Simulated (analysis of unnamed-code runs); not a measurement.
# Levels of V_S in a monolayer of GeS₂

An S vacancy (V_S) in a single layer of GeS₂, cut from the P4₂/nmc crystal, in a cell of 48 atoms before the defect (PBE). None of the levels drawn is filled.

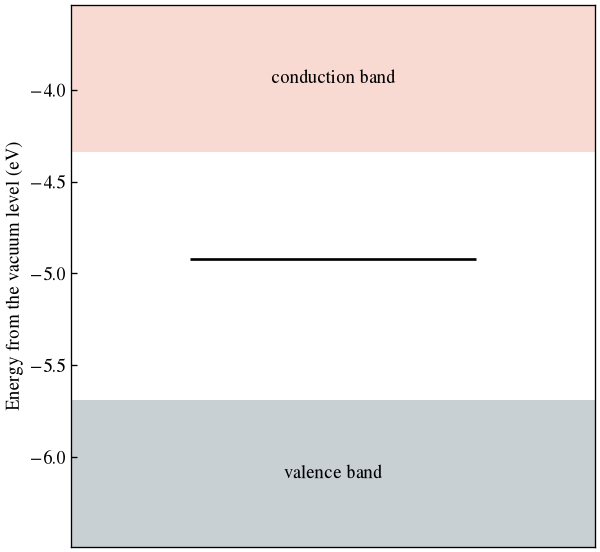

The host's gap runs from 5.69 to 4.34 eV below the vacuum, so it is 1.35 eV wide. PBE makes the gap too small as a rule. More than 0.15 eV from its edges the defect has no filled level, and one empty one, 0.77 eV above the valence edge. The neutral defect costs 0.87 eV under Ge-rich and 1.31 eV under S-rich conditions. The layer was cut from the bulk crystal; whether it can stand alone isn't tested. These are one-particle levels of the neutral defect at the zone centre; they show where charge could go, not at which Fermi level the charge changes.

Values given without a source come from calculations.

Measured cost of this study's runs, whether or not they are used above (PBE, cutoff 420 eV), all on 4 threads of Arm Neoverse V1, shared host:

| run | formula | atoms | k-mesh | wall time |
| --- | --- | --- | --- | --- |
| cell relaxation | GeS2 | 3 | 10×10×1 | 12 s |
| SCF | GeS2 | 48 | 1×1×1 | 12 s |
| SCF | GeS2 | 48 | 2×2×1 | 41 s |
| relaxation of atoms | GeS2 | 48 | 2×2×1 | 4.1 min |
| SCF and bands | GeS2 | 3 | 8×8×1 | 6.4 s |
| relaxation of atoms | Ge16S31 | 47 | 2×2×1 | 4.8 min |
| SCF and DOS | Ge16S31 | 47 | 2×2×1 | 6.4 min |
